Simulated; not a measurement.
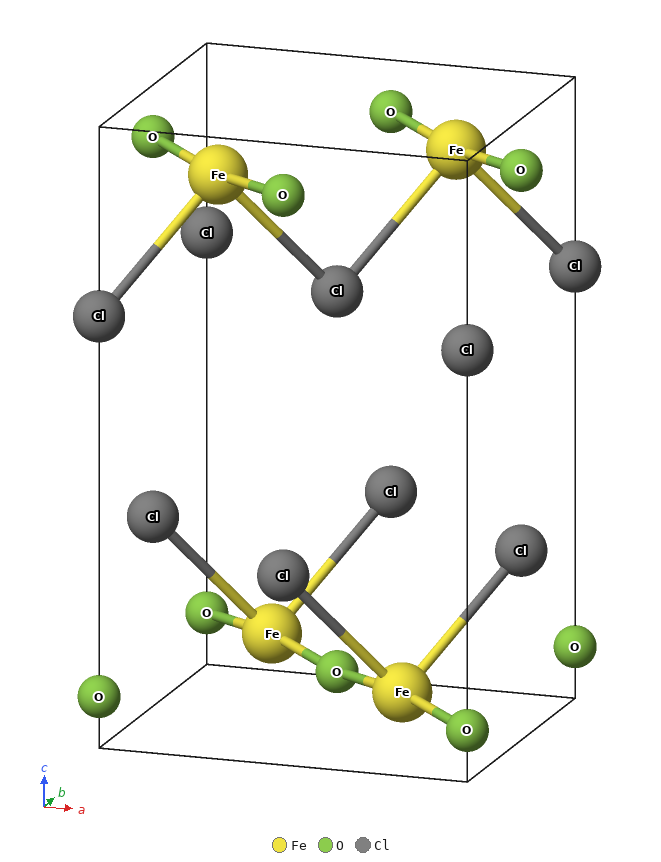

Structure drawing (ball-and-stick), viewed slightly off an axis. Thin lines show the cell (the run's own, in a reduced setting), with boundary atoms drawn in all their periodic places.

```cif
data_structure
_symmetry_space_group_name_H-M 'P 1'
_symmetry_Int_Tables_number 1
_cell_length_a 4.9408
_cell_length_b 4.9408
_cell_length_c 7.8634
_cell_angle_alpha 90.000
_cell_angle_beta 90.000
_cell_angle_gamma 97.304
_cell_volume 190.40
loop_
_atom_site_label
_atom_site_type_symbol
_atom_site_fract_x
_atom_site_fract_y
_atom_site_fract_z
_atom_site_occupancy
Fe1 Fe 0.25000 0.25000 0.90300 1
Fe2 Fe 0.75000 0.75000 0.90300 1
Fe3 Fe 0.25000 0.75000 0.09700 1
Fe4 Fe 0.75000 0.25000 0.09700 1
O1 O 0.00000 0.00000 0.08300 1
O2 O 0.50000 0.50000 0.08300 1
O3 O 0.00000 0.50000 0.91700 1
O4 O 0.50000 0.00000 0.91700 1
Cl1 Cl 0.00000 0.00000 0.69500 1
Cl2 Cl 0.50000 0.50000 0.69500 1
Cl3 Cl 0.00000 0.50000 0.30500 1
Cl4 Cl 0.50000 0.00000 0.30500 1
```

The numbers come from DFT, PAW plane waves, r2SCAN, using plane waves to 500 eV, k-points about 0.32 Å⁻¹ apart, Fermi-Dirac smearing of 0.1 eV, collinear spins.

Give the magnetic order and the moments.

In the lowest state found: antiferromagnetic (within this cell). Site moments: 2 Fe +3.6 μB and 2 Fe −3.6 μB. The net spin moment of the whole cell is 0.0 μB.

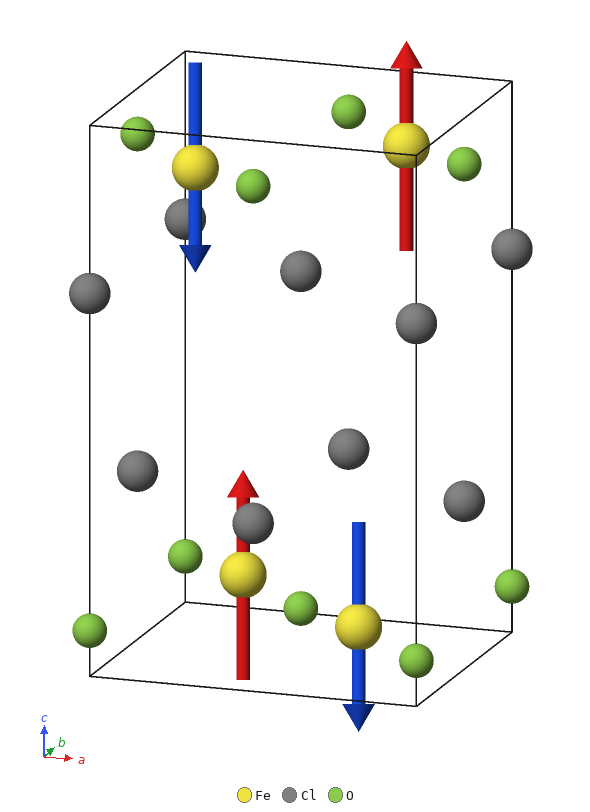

Arrows are the site magnetic moments above 0.25 μB (those induced on non-metal atoms are left out); longer means larger, and red and blue are up and down (without spin-orbit coupling the axis itself is arbitrary).

The picture shows a structure as deposited in the Crystallography Open Database, scaled to 96.8 % of the listed volume; the geometry isn't optimised. It was the input of a calculation with the program.

At this level of theory the cell isn't at rest (compressed, at 9 GPa), so its distances can differ from those at equilibrium, the more so the softer the solid, and its magnetic state may change on relaxation.

Time and hardware: the run behind this (12 atoms in its input) took 4.9 min of wall time on 2 threads of Arm Neoverse V1. Launch command: `dft run input.yaml --threads 2 --pin off --max-ram 5120MiB --backend cpu --events-out ev --progress --plain --runs-dir out`. The host was shared, so the time is rough. The program was a development build.
